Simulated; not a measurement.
Consider CrAgO2, space group R-3m.

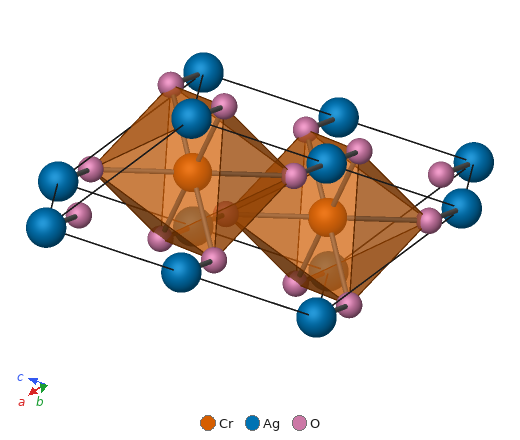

The structure (chromium orange, silver blue, oxygen pink). Some periodic images of atoms are drawn too.

```yaml
crystal:
  lattice:
    - [1.49250, 0.86170, 6.17000]
    - [-1.49250, 0.86170, 6.17000]
    - [0.00000, -3.44678, 12.34000]
  atoms:
    - { symbol: Cr, position: [0.50000, 0.50000, 0.25000] }
    - { symbol: Cr, position: [0.50000, 0.50000, 0.75000] }
    - { symbol: Ag, position: [0.00000, 0.00000, 0.00000] }
    - { symbol: Ag, position: [0.00000, 0.00000, 0.50000] }
    - { symbol: O, position: [0.11190, 0.11190, 0.05595] }
    - { symbol: O, position: [0.11190, 0.11190, 0.55595] }
    - { symbol: O, position: [0.88810, 0.88810, 0.44405] }
    - { symbol: O, position: [0.88810, 0.88810, 0.94405] }
```

Method: PBEsol with U = 3.5 eV on Cr d; plane-wave spin-polarised DFT, collinear, PAW, self-consistent single point; PAW set soft_1. Settings: cutoff 420 eV, 10×10×5 k-mesh, Fermi-Dirac occupations, smearing width 0.05 eV, search for lower states off, initial order antiferro q=(0,0,1/2) +-, supercell matrix ([1, 0, 0], [0, 1, 0], [0, 0, 2]), start orbitals matrices of the lowest run so far, PAW set soft 1, starting moments 3 -3 0 0 0 0 0 0 μB. Functional: PBEsol with U = 3.5 eV on Cr d. The cell is a database entry; whether it is the phase that this substance takes at low temperature was not checked, so the results belong to this structure alone. The program's own search for lower states was off in the run that this rests on.

Q: What does the calculation give for the site moment?

Opposed moments of equal size cancel, so the cell has no net moment. Symmetry leaves 3 kinds of site among the 8 atoms, and equivalent atoms carry values of equal size. Of the site moment by atom, the largest in size is 2.46 μB, on Cr1.

Site moment by atom:

| atom | site moment (μB) |
| --- | --- |
| Cr1 | 2.46 |
| Cr2 | -2.46 |
| Ag3 | 0.00 |
| Ag4 | 0.00 |
| O5 | -0.02 |
| O6 | 0.02 |
| O7 | -0.02 |
| O8 | 0.02 |

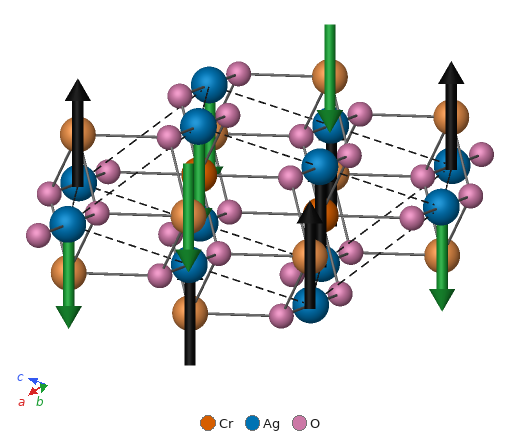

Site moment as arrows, the longest 2.46 μB. Up and down stand for the sign. Arrows give size and sign along the axis of quantisation, drawn up and down the page. The two directions have two colours.

Measured cost: 21 s on 4 threads of Arm Neoverse V1, shared host (SCF, PBEsol+U, spin-polarised, CrAgO2, 8 atoms, k-mesh 10×10×5, cutoff 420 eV).

[Logs and program files are shortened in this print: banners, set-up blocks, solver, clock and traceback lines can be left out without a mark of their own.]

[Logs are printed without paths, hosts, clocks, repeated set-up lines and the standing remarks that a program may print on its own settings, such as how far it seeks lower states.]

[Hosts, paths, dates, database ids (printed as entryN), source tags and the programs' standing remarks are cut or masked in the printed files.]

[Where a cell is said to come from a database of computed structures, the database is the Materials Project.]
